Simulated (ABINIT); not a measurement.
# Infrared spectrum of ZnSe from first principles

Stilleite (ZnSe, space group F4̄3m, No. 216), with a = 5.567 Å. The modes were computed with LDA in ABINIT (a plane-wave cutoff of 1061 eV and 6 × 6 × 6 k-points), at the computed lattice constants. Each line is drawn with a width of 12 cm⁻¹, chosen for the plot; the lines are those of transverse modes, and the longitudinal ones of polar modes lie higher.

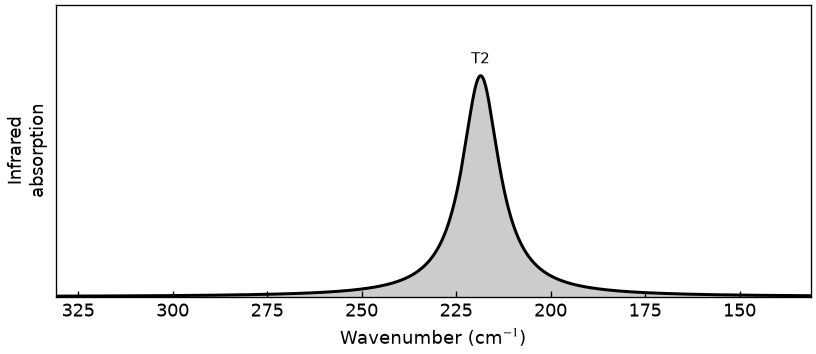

With two atoms in the primitive cell there are 3 optical modes. The two transverse ones lie at 218.5 cm⁻¹; the longitudinal one is lifted by its electric field. The vibrations raise the dielectric constant from 7.52 (electrons alone) to 10.10. By the Lyddane–Sachs–Teller relation the longitudinal partner of the single infrared mode then lies at 253 cm⁻¹.

Wall times in the study that this comes from, which may hold more runs than are used here (ABINIT, LDA, ZnSe, 2 atoms, k-mesh 6×6×6, cutoff 39 Ha), on shared hosts:

| run | hardware | wall time |
| --- | --- | --- |
| single point | 16 MPI ranks of Arm Neoverse V1 | 15 s |
| zone-centre linear response | 16 MPI ranks of Arm Neoverse V1 | 9.9 min |
| zone-centre analysis | 1 thread of Arm Neoverse V1 | 0.5 s |

Each time is that of one step. Some steps read the files of earlier runs, which need not all be listed here.
